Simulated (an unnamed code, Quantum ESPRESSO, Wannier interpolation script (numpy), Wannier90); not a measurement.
# Fe in the unnamed code and in Quantum ESPRESSO with Wannier90, part 2 of 2

The same cell of Fe goes through two programs. Which numbers are robust?

unnamed code, and Quantum ESPRESSO with Wannier90; PBEsol, plane waves, spinors with spin–orbit coupling; Wannier interpolation.

So far. Step 4 (Interpolation on dense meshes): On the meshes from coarse to fine the spin Hall component z:xy at 300 K reads -234, -289 and -259 (hbar/e) S/cm. The last step changes it by about 12 %, so the sum is not converged. Step 5 (SCF on spinors, Quantum ESPRESSO): The run ends ferromagnetic, in the typed pattern.

### 7. Overlaps, projections and spin matrices

Level of this step: PBEsol plane-wave DFT on spinors with spin-orbit coupling, PseudoDojo norm-conserving fully relativistic potentials; Wannier functions (Quantum ESPRESSO).

Overlaps between neighbouring points give spreads and the position operator; the spin matrices serve the spin current.

The input, pw2wan.in:

```
&inputpp
  outdir = './tmp', prefix = 'w', seedname = 'w'
  write_mmn = .true., write_amn = .true., write_spn = .true., spn_formatted = .true.
/
```

Launch:

```sh
$ OMP_NUM_THREADS=1 mpirun -n 2 pw2wannier90.x -in pw2wan.in > pw2wannier90.out
```

What it wrote:

```text
[excerpt: banner, timings and solver notes left out]
[banner, memory and clock lines left out]
     Reading nscf_save data
     ./tmp/w.save/
     IMPORTANT: XC functional enforced from input :
     Exchange-correlation= PBESOL
                           (   1   4  10   8   0   0   0)
     Any further DFT definition will be discarded
     Please, verify this is what you really want
     Reading collected, re-writing distributed wavefunctions
      Spin CASE ( non-collinear )
  Wannier mode is: standalone
  -----------------
  *** Reading nnkp
  -----------------
[...]
0.701687    0.000000    0.765570  1  1  1    1.000000
[... cut ...]
  *** Compute  A projections
  Number of local k points =      144
  AMN calculated
  ---------------
  *** Compute  M
  ---------------
  Number of local k points =      144
  MMN calculated
  ------------------
  *** Compute  Spin
  ------------------
  Number of local k points =      144
  SPIN calculated
  *** Orbital terms are not computed
  *** SHC terms are not computed
  ----------------
  *** Write bands
  ----------------
  *** Plot info is not printed
  *** Parity info is not printed
  ------------
  *** Stop pp
  ------------
     Internal routines:
     Internal routines:
```

Hardware: 2 MPI ranks of Arm Neoverse V1, shared host.

### 8. Wannier90

The subspace is chosen for smoothness across the zone with the frozen states kept; with no localisation steps the functions are the projections of the trial orbitals on that subspace.

The input, w.win:

```
num_wann = 36
num_bands = 74
exclude_bands = 1-16
dis_win_max = 70.62
dis_froz_max = 22.47
dis_num_iter = 100
dis_conv_tol = 1e-7
dis_mix_ratio = 0.8
num_iter = 0
conv_tol = 1e-6
conv_window = 4
num_print_cycles = 50
guiding_centres = true
spinors = true
spn_formatted = true
write_u_matrices = true
begin projections
f=0.500000,0.500000,0.500000:s;p;d
f=0.000000,0.000000,0.000000:s;p;d
end projections
begin unit_cell_cart
ang
 1.70007537 -1.72623566 0.00000000
 1.70007537 1.72623566 0.00000000
 0.00000000 0.00000000 3.70970325
end unit_cell_cart
begin atoms_frac
Fe 0.50000000 0.50000000 0.50000000
Fe 0.00000000 0.00000000 0.00000000
end atoms_frac
mp_grid = 6 6 4
begin kpoints
 0.0000000000 0.0000000000 0.0000000000
 0.0000000000 0.0000000000 0.2500000000
 0.0000000000 0.0000000000 0.5000000000
 ... (the rest of the uniform mesh)
end kpoints
```

Launch:

```sh
$ OMP_NUM_THREADS=1 mpirun -n 2 wannier90.x w > wannier90.out
```

What it wrote:

```text
[excerpt: banners, tables of k-points and intermediate centres left out]
                                    SYSTEM
                                    ------
                              Lattice Vectors (Ang)
                    a_1     1.700075  -1.726236   0.000000
                    a_2     1.700075   1.726236   0.000000
                    a_3     0.000000   0.000000   3.709703
                   Unit Cell Volume:      21.77396  (Ang^3)
                        Reciprocal-Space Vectors (Ang^-1)
                    b_1     1.847914  -1.819909   0.000000
[...]
 All done: wannier90 exiting
```

Hardware: 2 MPI ranks.

Wannier90's subspace iteration was stopped at its cap, which is common practice; the check of the interpolation is the first test of the model.

This step gave:

```yaml
gauge_invariant_spread: 20.26 Å²
diagonal_spread: 2.42e-5 Å²
off_diagonal_spread: 17.13 Å²
total_spread: 37.39 Å²
```

Interpolated by postw90 (geninterp) along a path through the zone, the model misses the run's bands near the Fermi energy by 12 meV r.m.s. (137 meV at most).

### 9. Berry-phase sums

The same sums are made on Wannier90's model.

A script takes Wannier90's subspace and gauge as they are, with no iterations of its own, and reads the exact spin matrices. Pairs of states closer than 0.02 eV are damped in the spin and orbital sums (the key broadening serves the optics alone). Meshes are rounded to multiples of the Wannier mesh, and the results are averaged over the point group, which imposes its zeros and equalities. The key l_leaves_out drops the listed p shells from the orbital operator. Vectors are given as (σ_yz, σ_zx, σ_xy). The axis is that of the majority spin, which the programs print as a positive magnetization (up less down electrons); the magnetic moment of electrons points against their spin, so papers that count along it give the other sign.

The input, berry.in:

```
seed = w
model = wannier90
reduce_mesh = true
fermi_energy = 19.47221
temperature = 300
threads = 2
electrons = 16
moments = 0.000 -0.000 2.332  0.000 -0.000 2.332
meshes = 18 18 12  36 36 24  54 54 36
outer_window = 10.36 70.62
frozen_window = 10.36 22.47
l_leaves_out = 2 5  # p shells of the metals
broadening = 0.2
plane = -0.5 -0.5 -0.0  1 0 0  0 1 0
plane_points = 61
node_window = 0.2
node_mesh = 14
```

Launch:

```sh
$ python berry.py berry.in
```

What it wrote:

```text
Wannier interpolation of Berry-phase quantities

 bands 74, functions 36, k-points 144 (6 6 4), neighbours 8
 states in the outer window: 56 to 72; frozen: 20 to 24
 subspace: Omega_I = 20.2561 A^2 [...]; least singular value of the projections 2.17e-01; [...]; share on the trial orbitals 0.9854
 total spread 37.3858 A^2
   n      centre (A)                     spread (A^2)
   1    1.7001    0.0000    1.8549     1.6896
   2    1.7001    0.0000    1.8549     1.6991
   3    1.7001    0.0000    1.8549     1.5801
   4    1.7001    0.0000    1.8549     1.6184
   5    1.7001    0.0000    1.8549     1.6579
   6    1.7001    0.0000    1.8549     1.6843
[...]
sums are averaged over 8 operations of the point group (4 with time reversal)
 Fermi level of the model for 16 electrons at 300 K: 19.4647 eV (-7 meV from the typed one)
 model ready after 10 s

 anomalous Hall conductivity at the Fermi level (S/cm)
   mesh            T = 0: yz          zx          xy    |  T: yz          zx          xy       seconds   points summed
   18   18   12          0.0         0.0     -1142.2  |         0.0         0.0     -1307.7       5.8      3888
   36   36   24          0.0         0.0     -1403.8  |         0.0         0.0     -1472.0      10.7      7488
   54   54   36          0.0         0.0     -1619.4  |         0.0         0.0     -1476.4      25.6     18000
 mesh 18 18 12: spin Hall z:xy x:yz y:zx    -234.2    1425.7     698.6; orbital    1982.9    1958.1    2396.1; Nernst   0.000   0.000  -4.984
 mesh 36 36 24: spin Hall z:xy x:yz y:zx    -274.9    1939.6     439.3; orbital    1971.3    1931.8    2411.0; Nernst   0.000   0.000  -3.899
 mesh 54 54 36: spin Hall z:xy x:yz y:zx    -243.2    1887.8     512.4; orbital    2005.7    1924.7    2449.0; Nernst   0.000   0.000  -3.335
 largest part removed by the averaging on the shifted mesh 18 18 12 (noise of model and mesh): ahc 25, shc 390, ohc 135

 at the Fermi level, T = 300 K: states below 15.995, density of states 2.313 /eV a cell
 anomalous Nernst conductivity yz zx xy (A/(m K)):     0.000     0.000    -3.335
 plasma energies xx yy zz (eV):    6.454    6.473    6.112
 spin moment of the model (muB):    0.000    0.000    4.613
 orbital moment about the atoms (muB):   0.0000   0.0000   0.1322
 spin Hall conductivity ((hbar/e) S/cm); rows current, columns field
   x         0.0        0.0        0.0
             0.0        0.0     1887.8
             0.0     -555.5        0.0
   y         0.0        0.0    -1588.4
             0.0        0.0        0.0
           512.4        0.0        0.0
   z         0.0     -243.2        0.0
           231.3        0.0        0.0
             0.0        0.0        0.0
 orbital (atom-centred) Hall conductivity ((hbar/e) S/cm); rows current, columns field
   x         0.0        0.0        0.0
             0.0        0.0     1924.7
             0.0    -2475.5        0.0
   y         0.0        0.0    -1972.7
             0.0        0.0        0.0
          2449.0        0.0        0.0
   z         0.0     2005.7        0.0
         -2125.5        0.0        0.0
             0.0        0.0        0.0
[...]
curvature map on 61 x 61 points: largest |Omega| x y z (A^2)        0.0        0.0      776.1

 touching points of neighbouring bands within 0.2 eV: 40 found (11 s; the search isn't exhaustive)
    k (fractional)              lower band  E-EF (eV)  Chern number
   0.3731  -0.4793  -0.0622       13      -0.052 line or unresolved
  -0.4681   0.3052  -0.1976       13      -0.047 line or unresolved
   0.4721  -0.1735   0.4934       15      -0.095 line or unresolved
  -0.1734   0.4724   0.4992       15      -0.094 line or unresolved
  -0.4729   0.1738   0.5000       15      -0.095 line or unresolved
   0.1738  -0.4729   0.5000       15      -0.095 line or unresolved
  -0.4771   0.0084  -0.4862       16       0.007 line or unresolved
   0.0076  -0.4708  -0.4747       16      -0.019 line or unresolved
   0.0114  -0.0495   0.0810       15       0.017 line or unresolved
  -0.0495   0.0114   0.0810       15       0.017 line or unresolved
  -0.4722   0.3160   0.2105       13      -0.020 line or unresolved
   0.3160  -0.4722   0.2105       13      -0.020 line or unresolved
  -0.2006  -0.1350   0.0844       16      -0.122 line or unresolved
  -0.1350  -0.2006   0.0844       16      -0.122 line or unresolved
   0.1995  -0.0624  -0.1892       16      -0.171 line or unresolved
  -0.0624   0.1995  -0.1892       16      -0.171 line or unresolved
   0.0880   0.0719  -0.0594       15      -0.039 line or unresolved
   0.1501   0.0013   0.1553       16      -0.110 line or unresolved
   0.0013   0.1501   0.1553       16      -0.110 line or unresolved
  -0.2724  -0.4884  -0.1248       14      -0.166 line or unresolved
  -0.4884  -0.2724  -0.1248       14      -0.166 line or unresolved
  -0.4810   0.3300  -0.2598       15       0.033 line or unresolved
   0.3300  -0.4810  -0.2598       15       0.033 line or unresolved
  -0.1224   0.1176   0.1527       16      -0.106 line or unresolved
   0.1176  -0.1224   0.1527       16      -0.106 line or unresolved
  -0.1234   0.0777  -0.1426       15      -0.105 line or unresolved
   0.0777  -0.1234  -0.1426       15      -0.105 line or unresolved
   0.2427  -0.4794   0.3725       15      -0.079 line or unresolved
  -0.4794   0.2427   0.3725       15      -0.079 line or unresolved
   0.3018  -0.4087   0.1678       13      -0.165 line or unresolved
  -0.4087   0.3018   0.1678       13      -0.165 line or unresolved
  -0.2025   0.1523   0.0910       16      -0.044 line or unresolved
   0.1523  -0.2025   0.0910       16      -0.044 line or unresolved
  -0.2057   0.0200   0.2322       16      -0.186 line or unresolved
   0.0200  -0.2057   0.2322       16      -0.186 line or unresolved
   0.4476  -0.2078   0.2164       15      -0.175 line or unresolved
  -0.2078   0.4476   0.2164       15      -0.175 line or unresolved
   0.3027  -0.4800   0.2079       14      -0.029 line or unresolved
  -0.4800   0.3027   0.2079       14      -0.029 line or unresolved
  -0.4329  -0.4035  -0.2698       13       0.044 line or unresolved

 done after 70 s
```

The job ended after 70 s (2 threads; peak memory 0.54 GiB; 2 min of CPU time).

The model follows the run's bands within 1.5 eV of the Fermi energy to 12 meV r.m.s. and 137 meV at worst, inside the 50 and 400 meV that were set as limits.

On the meshes from coarse to fine the Hall conductivity along the spin axis at 300 K reads -1308, -1472 and -1476 S/cm. The last step changes it by under 1 %.

On the meshes from coarse to fine the spin Hall component z:xy at 300 K reads -234, -275 and -243 (hbar/e) S/cm. The last step changes it by about 13 %, so the sum is not converged.

### 10. Side by side

Potentials: norm-conserving in the unnamed code, norm-conserving in Quantum ESPRESSO (the same PseudoDojo files). Cutoffs 980 and 1047.6 eV, self-consistent meshes 9×9×6 and 9×9×6, smearing 0.05 and 0.05 eV.

```csv
quantity,unnamed code,Quantum ESPRESSO
Hall conductivity along the spin axis (S/cm),-1469,-1476
spin Hall conductivity ((hbar/e) S/cm),-259,-243
"miss along the path near the Fermi energy, r.m.s. (eV)",0.01443,0.0122
```

The runs together. Table of anomalous Hall conductivity by shift of the Fermi energy, zero at the neutral filling:

```csv
shift of the Fermi energy (eV),unnamed code (S/cm),Quantum ESPRESSO (S/cm)
-1.50,-305,-240
-1.25,150,120
-1.00,-610,-594
-0.75,-658,-647
-0.50,-1302,-1165
-0.25,-1061,-1050
0.00,-1469,-1476
0.25,-865,-886
0.50,-775,-769
0.75,-462,-438
1.00,-275,-290
1.25,-211,-210
1.50,-596,-568
```

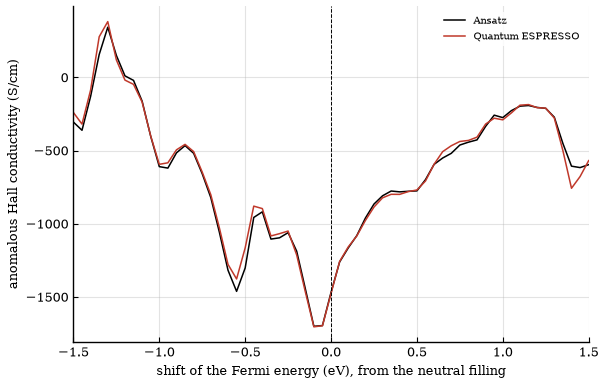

Anomalous Hall conductivity, plotted against shift of the Fermi energy.

### 11. Size in conductance quanta

The volume an atom is 10.89 Å³, and its cube root, d = 2.22 Å, serves as a length scale. One conductance quantum over that length gives (e²/h)/d = 3.874×10⁻⁵ S / 2.22×10⁻⁸ cm = 1745 S/cm. The computed -1476 S/cm is -0.85 of that. For a sample with a resistivity of 50 μΩ cm (σ = 2×10⁴ S/cm, a value assumed for the example) the Hall angle would be -1476/20000 = -7.4 %.

### 12. Outcome

```json
{"Hall conductivity along the spin axis, the unnamed code": "-1469 S/cm", "Hall conductivity along the spin axis, Quantum ESPRESSO": "-1476 S/cm", "spin Hall conductivity, the unnamed code": "-259 (hbar/e) S/cm", "spin Hall conductivity, Quantum ESPRESSO": "-243 (hbar/e) S/cm"}
```

What this shows: The Hall conductivities, -1469 and -1476, differ by 0.47 % of the larger. The spin Hall conductivities, -259 and -243, differ by 6.2 % of the larger, which lies inside the last mesh step of the sums (32), so no difference between the programs is shown. In doubt for the unnamed code: the spin Hall value (not converged in the mesh; on the coarsest mesh the averaging over the point group removed a part that isn't small against it). A shift of the Fermi energy by ±0.1 eV moves the largest component of the unnamed-code model between -1701 and -1165 S/cm. Leaving out the off-diagonal position elements (the tight-binding limit) moves the Hall vector by 0.32 %. In doubt for Quantum ESPRESSO: the spin Hall value (not converged in the mesh; on the coarsest mesh the averaging over the point group removed a part that isn't small against it). Over the scan the two curves (xy) lie furthest apart at a shift of 1.40 eV (-606 against -757), which is 8.9 % of the larger curve's peak. Both models are summed by one script on like meshes, so this tests the states and the Wannier functions, not the sum. The spin operators differ too: projected for the unnamed code, exact for Quantum ESPRESSO. postw90, at 0 K, on coarse meshes and at the typed Fermi energy, gives a Hall vector of (0, 0, -1126) S/cm on 13×13×9 and a spin Hall component z:xy of -201 on 18×18×12; sums at 0 K on such meshes scatter, so these are rough checks. The self-consistent runs give net moments of 4.63 and 4.63 μB a cell. In the results only the spin Hall component with the spin along the moments is given; where spin–orbit splittings are small, it also hangs on the damping of close pairs (0.02 eV here). Only the intrinsic part is computed; wherever there are carriers, scattering adds side-jump and skew parts of either sign. The typed magnetic state was kept; it was not shown to be the lowest, and a real sample may order otherwise. This is not the structure that the element takes at ambient conditions.

[Logs and program files are shortened in this print: banners, set-up blocks, solver, clock and traceback lines can be left out without a mark of their own.]

[Logs are printed without paths, hosts, clocks, repeated set-up lines and the standing remarks that a program may print on its own settings, such as how far it seeks lower states.]

[Hosts, paths, dates, database ids (printed as entryN), source tags and the programs' standing remarks are cut or masked in the printed files.]

[Where a cell is said to come from a database of computed structures, the database is the Materials Project.]

[Lattice constants of own cells that a recipe calls measured were typed without a cited source.]

[This study's Quantum ESPRESSO runs used version 7.5.]
